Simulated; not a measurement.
Geometry relaxation, with input and output: PtSe2 (part 1 of 3)

System: PtSe2 (slab, 6 atoms in the cell).
Method: DFT PBE+D3(BJ), scalar-relativistic, plane waves, PAW, PAW set soft_1, no spin polarisation.

The structure derives from an entry of the Crystallography Open Database. The input holds or restrains some coordinates. Forces given for the steps count only the free coordinates. Figures and captions count atoms from 1; the log counts them from 0 in places.

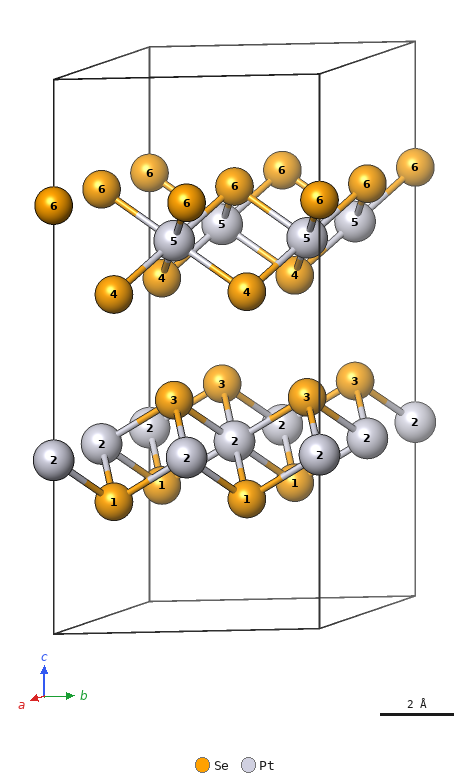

**Figure 1.** The structure as given in the input (ball-and-stick view of the 2 × 2 repeat of the cell, with the vacuum cut short, seen slightly off an axis; atoms are numbered from 1 in the order of the input). An atom can appear more than once, as a periodic image. Near neighbours in the periodic cell (some may lie outside the picture): Se has 3 Pt at 2.51 to 2.52 Å; Pt has 6 Se at 2.51 to 2.52 Å.

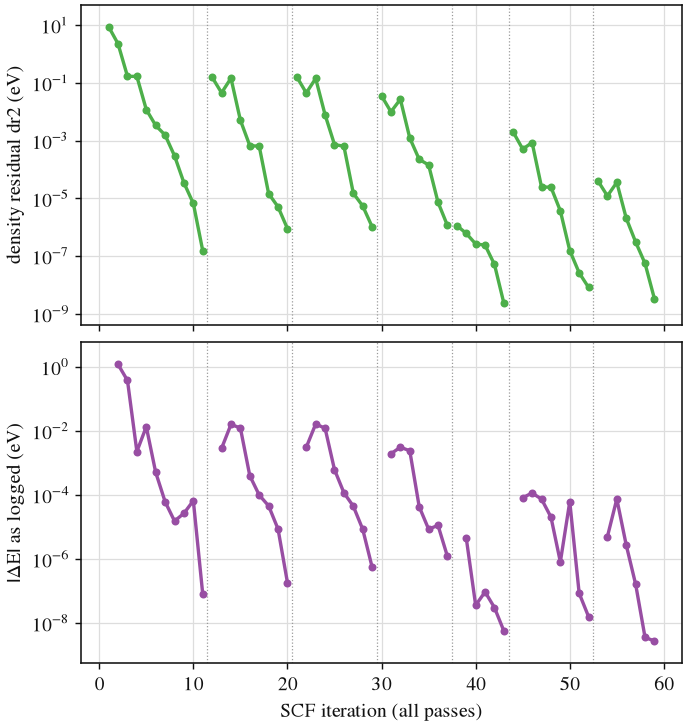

**Figure 2.** Convergence of the self-consistent field: density residual dr2 and size of the energy change against the SCF iteration. The dotted lines part the SCF passes of the relaxation: geometry steps, rejected trials and re-solves on a re-selected basis. The 7 passes take 6 to 11 iterations each, 59 in all.

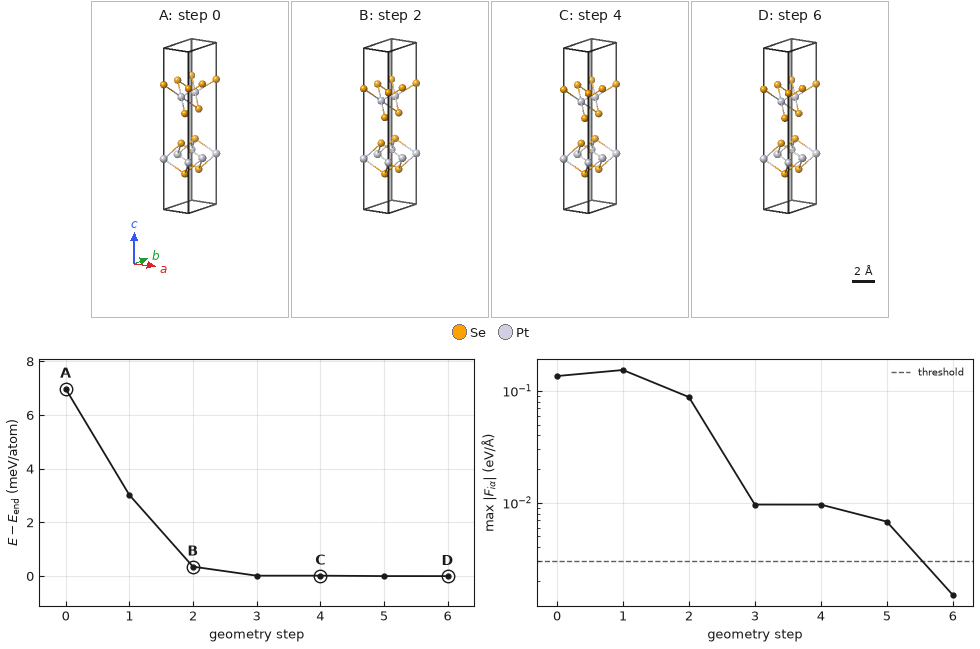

**Figure 3.** Frames of the restrained relaxation (ball-and-stick view of the 1 × 2 repeat of the cell, with the vacuum cut short, seen slightly off an axis) above the curves, on which the letters mark them (the first geometry is step 0 here and step 1 in the log).

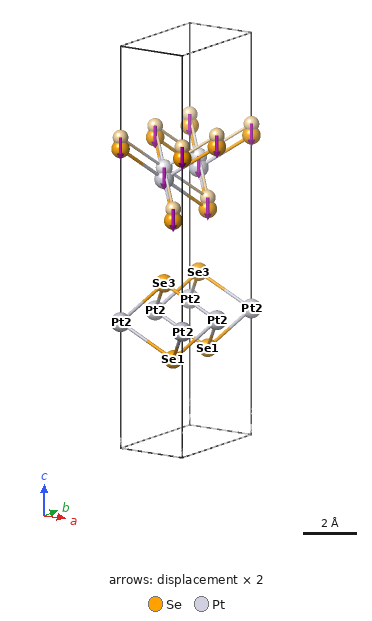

**Figure 4.** Start (faint) and end (solid) with the displacements as pink arrows, magnified 2 times (ball-and-stick view of the 1 × 2 repeat of the cell, with the vacuum cut short, seen slightly off an axis). The largest moves, 0.44 Å, are those of Se4, Pt5 and Se6. Largest moves by element: Se 0.44 Å, Pt 0.44 Å. The lattice vectors keep their values. After 6 geometry steps the energy has fallen by 7.0 meV per atom. Largest force component: 0.14 eV/Å at the start, 0.0015 eV/Å at the end. (Atoms are counted from 1 in the order of the input.)

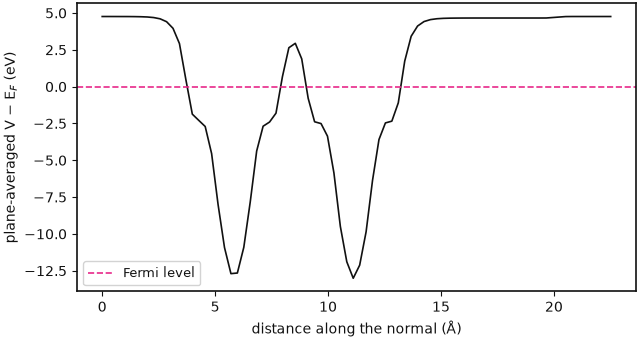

**Figure 5.** Plane average of the electrostatic potential energy of an electron across the cell, from the Fermi level. The vacuum level lies 4.66 eV above the Fermi level on the upper side and 4.76 eV on the lower.

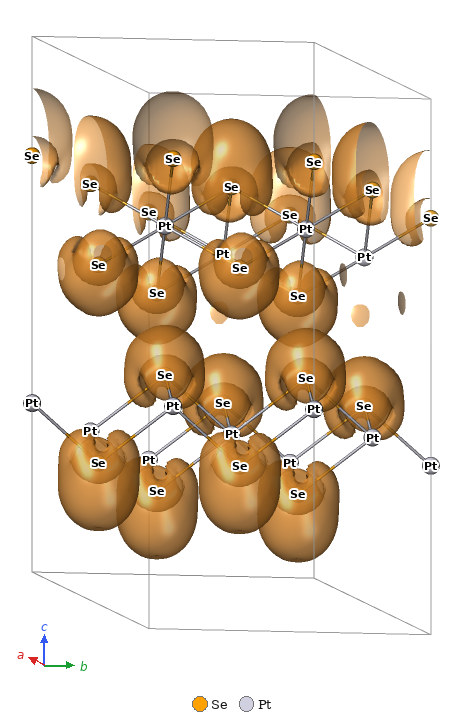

**Figure 6.** Isosurface of the ELF at 0.7 (orange), seen at an oblique angle. Core shells and regions of very low density are left out. Sticks mark near contacts. Along the contacts the grid gives the following. Pt–Se (2.51 Å): the ELF is about 0.50 at the midpoint. In a PAW calculation such maps are meaningful between the atoms, not at the nuclei.

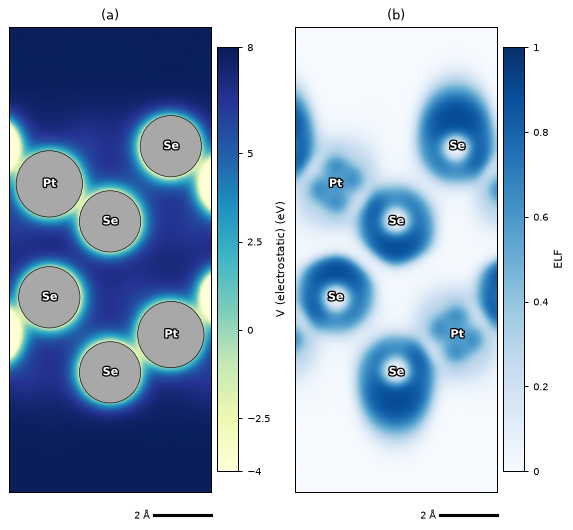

**Figure 7.** (a) electrostatic potential energy of an electron; (b) ELF on the (110) plane of the calculation cell, a cut from vacuum to vacuum. Grey discs, where drawn, cover atomic cores. Atoms in the plane: Se and Pt. Pt–Se (2.52 Å): the ELF is about 0.50 at the midpoint. The strong features right at Pt lie inside the PAW spheres (semicore, d or f shells) and say nothing about bonding.

These pictures come from the run below.

## Input
```yaml
crystal:
  lattice:
    - [3.7070359042, 0.0, 0.0]
    - [-1.8535179521, 3.2103872658, 0.0]
    - [0.0, 0.0, 22.7981610971]
  atoms:
    - { symbol: Se, position: [0.6666666667, 0.3333333333, 0.1973843408] }
    - { symbol: Pt, position: [0.0, 0.0, 0.255623143] }
    - { symbol: Se, position: [0.3333333333, 0.6666666667, 0.313429376] }
    - { symbol: Se, position: [0.6666666667, 1.3333333333, 0.4498344597] }
    - { symbol: Pt, position: [1.3333333333, 1.6666666667, 0.5076405939] }
    - { symbol: Se, position: [1.0, 1.0, 0.5658791557] }
basis:
  ecutwfc: 420
kpoints:
  mp_grid: { grid: [9, 9, 1] }
hamiltonian:
  xc: pbe
  pseudopotentials: { kind: paw, paw: { folder: soft_1 } }
  dispersion: d3bj
scf:
  occupations: { method: gaussian, width: 0.05 }
output:
  forces: true
  eigenvalues: true
  write_density: true
  write_potential: true
  elf: true
  volumetric_format: npy
relax:
  adjacent_minimum: "off"
  f_tol: 0.003
  max_steps: 20
  constraints: [{ site: 0 }, { sites: [1, 2, 3, 4, 5], fix: xy }]
efield:
  axis: 3
  dipole_correction: true
  ramp_width: 0.04
```

Command:
```bash
dft run input.yaml --threads 1 --pin off --max-ram 3072MiB --backend cpu --events-out ev --progress --plain --runs-dir out
```

## Log
```
Engine: dft, x86_64-unknown-linux-gnu
Pseudopotentials: kind: paw
Pseudopotential: Se, paw, valence charge 16, recommended cutoff 420 eV (normal), [file]
Pseudopotential: Pt, paw, valence charge 18, recommended cutoff 420 eV (normal), [file]
Functional definition: PBE
  parameter kappa = 0.804
  parameter beta = 0.06672455060314922
  exchange = pbe_x(kappa = kappa, mu = beta*pi^2/3)
  correlation = pbe_c(beta = beta)
Crystal: 6 atoms, lattice volume = 271.321 Å³
Basis set: ecut = 420 eV, 5357 PW (Γ), exchange–correlation on 50×50×320 points (8 copies of the dense FFT grid, shifted against one another)
Bands: 60, of which v1, the nominal top of the filled ones, is band 50 counted from 1 (49 counted from 0)
Symmetry: 6 space group operations
Space group: P3m1 (ITA 156), of the structure as read, at distance tolerance 6.5e-5 Å
k-points: 12 of 81 (time reversal used)
Non-local potential: Se, projectors of the file, l = 0: 2, l = 1: 2, l = 2: 3, l = 3: 1
Non-local potential: Pt, projectors of the file, l = 0: 3, l = 1: 2, l = 2: 2, l = 3: 1
PAW form: soft (Blöchl's): semilocal exchange-correlation on the pseudo side does not see the compensation charge
PAW one-centre angular grid: Se, 590 points (default); XC on 64 Gauss nodes
PAW one-centre angular grid: Pt, 590 points (default); XC on 64 Gauss nodes
Initial density: superposition of atomic densities (neutral atoms: chi_scale 0, normalization atom)
Initial wavefunctions: pseudopotential atomic-orbital guess
Functional: x = pbe(κ = 0.804, μ = 0.2195149727645171), c = pbe(β = 0.06672455060314922)
SCF iter   1: F=—  HF=-46931.848040 eV  |F-HF|=—  |Δ(HF+E_count)|=         —  Δρ=5.42e-2  dr2=8.77e0  ethr=3.10e-3  p=0.000 e·Å  D=2.46e-6 V/Å  ΔV_dip=-0.00 eV  dr2_dipole=3.48e-4  V_vac-E_F(+/−)=4.74/4.74 eV  ⟨swp⟩=7.9  Hψ=2807  notcnv=0  defer=4
efield: sawtooth ramp at fractional position 0.8616 (placed from the atoms, in the widest stretch of the axis that holds none; the zero of the levels goes with the place), width 0.0400; the density the first Hamiltonian is built on has a dipole p = 0.000 e·Å; the dipole correction subtracts the counter field D = 2.46e-6 V/Å, which shifts the + side's vacuum level by -0.00 eV against the − side's; the planar-averaged density in the ramp window peaks in size at 8.4e-6 e/Å³
preconditioner: auto → Resta (q_TF=auto, 2.310 Å⁻¹)  ε∞=3.5  [insulator: Δε(μ)=1.187 eV  Ē_g=9.459 eV  σ=0.050 eV  W_gap=1.00  n_scr=70 (ndim 8)  ℏωp=15.0 eV  f_vac=0.503  D(μ)=0.00/eV (n_scr^D=0)  ε∞_Penn≈3.5  vacuum switching on, ρ_ref=6.5e-3 e/Å³]
SCF iter   2: F=—  HF=-46930.656515 eV  |F-HF|=—  |Δ(HF+E_count)|=    1.19e0  Δρ=2.21e-2  dr2=2.24e0  ethr=3.10e-3  p=0.005 e·Å  D=3.16e-3 V/Å  ΔV_dip=-0.07 eV  dr2_dipole=6.59e-4  V_vac-E_F(+/−)=5.37/5.44 eV  ⟨swp⟩=3.0  Hψ=1508  notcnv=0  defer=72
SCF iter   3: F=—  HF=-46930.280931 eV  |F-HF|=—  |Δ(HF+E_count)|=   3.76e-1  Δρ=1.15e-2  dr2=1.69e-1  ethr=2.24e-3  p=0.001 e·Å  D=4.07e-4 V/Å  ΔV_dip=-0.01 eV  dr2_dipole=5.07e-4  V_vac-E_F(+/−)=5.09/5.10 eV  ⟨swp⟩=2.0  Hψ=966  notcnv=0  defer=72
SCF iter   4: F=—  HF=-46930.278663 eV  |F-HF|=—  |Δ(HF+E_count)|=   2.27e-3  Δρ=2.65e-3  dr2=1.67e-1  ethr=1.69e-4  p=0.022 e·Å  D=1.49e-2 V/Å  ΔV_dip=-0.34 eV  dr2_dipole=3.32e-2  V_vac-E_F(+/−)=4.79/5.13 eV  ⟨swp⟩=2.5  Hψ=958  notcnv=0  defer=72
SCF iter   5: F=—  HF=-46930.265115 eV  |F-HF|=—  |Δ(HF+E_count)|=   1.35e-2  Δρ=9.59e-4  dr2=1.19e-2  ethr=1.67e-4  p=-0.003 e·Å  D=-1.82e-3 V/Å  ΔV_dip=0.04 eV  dr2_dipole=4.22e-3  V_vac-E_F(+/−)=4.86/4.82 eV  ⟨swp⟩=2.2  Hψ=857  notcnv=0  defer=72
SCF iter   6: F=—  HF=-46930.264608 eV  |F-HF|=—  |Δ(HF+E_count)|=   5.07e-4  Δρ=5.04e-4  dr2=3.35e-3  ethr=1.19e-5  p=0.006 e·Å  D=4.25e-3 V/Å  ΔV_dip=-0.10 eV  dr2_dipole=6.56e-4  V_vac-E_F(+/−)=4.80/4.89 eV  ⟨swp⟩=2.1  Hψ=844  notcnv=0  defer=72
SCF iter   7: F=—  HF=-46930.264669 eV  |F-HF|=—  |Δ(HF+E_count)|=   6.14e-5  Δρ=3.22e-4  dr2=1.56e-3  ethr=3.35e-6  p=0.002 e·Å  D=1.33e-3 V/Å  ΔV_dip=-0.03 eV  dr2_dipole=3.54e-4  V_vac-E_F(+/−)=4.85/4.88 eV  ⟨swp⟩=2.0  Hψ=837  notcnv=0  defer=72
SCF iter   8: F=—  HF=-46930.264685 eV  |F-HF|=—  |Δ(HF+E_count)|=   1.53e-5  Δρ=1.53e-4  dr2=2.99e-4  ethr=1.56e-6  p=0.003 e·Å  D=1.99e-3 V/Å  ΔV_dip=-0.05 eV  dr2_dipole=7.10e-5  V_vac-E_F(+/−)=4.83/4.87 eV  ⟨swp⟩=1.7  Hψ=774  notcnv=0  defer=72
SCF iter   9: F=—  HF=-46930.264711 eV  |F-HF|=—  |Δ(HF+E_count)|=   2.67e-5  Δρ=6.14e-5  dr2=3.47e-5  ethr=2.99e-7  p=0.004 e·Å  D=2.40e-3 V/Å  ΔV_dip=-0.05 eV  dr2_dipole=6.01e-6  V_vac-E_F(+/−)=4.82/4.87 eV  ⟨swp⟩=2.0  Hψ=815  notcnv=0  defer=72
SCF iter  10: F=—  HF=-46930.264777 eV  |F-HF|=—  |Δ(HF+E_count)|=   6.59e-5  Δρ=3.60e-5  dr2=6.70e-6  ethr=3.47e-8  p=0.004 e·Å  D=2.54e-3 V/Å  ΔV_dip=-0.06 eV  dr2_dipole=1.53e-7  V_vac-E_F(+/−)=4.81/4.87 eV  ⟨swp⟩=2.0  Hψ=865  notcnv=0  defer=72
SCF iter  11: F=-46930.264777 eV  HF=-46930.264777 eV  |F-HF|=1.16e-7  |Δ(HF+E_count)|=   7.95e-8  Δρ=7.10e-6  dr2=1.54e-7  ethr=2.25e-10  p=0.004 e·Å  D=2.57e-3 V/Å  ΔV_dip=-0.06 eV  dr2_dipole=3.55e-10  V_vac-E_F(+/−)=4.81/4.87 eV  ⟨swp⟩=20.2  Hψ=6499  notcnv=0
SCF 1 converged in 11 iterations: F = -46930.264777 eV  dr2 = 1.54e-7
  greatest PAW one-centre occupation: 1.000 electrons in one spin orbital (limit 2), on the Pt atom at site 1 (counted from 0), in its partial waves of l = 0
relax step   1: F+E_penalty+E_count = -46930.26477736 eV  Δ(F+E_penalty+E_count) = +0.000e0 eV  max|allowed force component| = 1.357e-1 eV/Å  Δτ_max = 0.0000 Å  (11 SCF iters, dr2 threshold 2.25e-7 eV, accepted)
Initial density: handed on by an earlier stage of this run
Initial wavefunctions: those handed on with the density
iter 1 solved again at ethr=1.56e-4 eV; its pass at ethr=3.10e-3 eV (dr2=1.56e-1 eV) is discarded
```

The PBE+D3(BJ) relaxation behind this (6 atoms in its input) took 1.9 min of wall time on one thread of Intel Xeon 6975P-C (Granite Rapids), with a peak memory of 0.58 GiB. The host was shared, and the program was a development build.
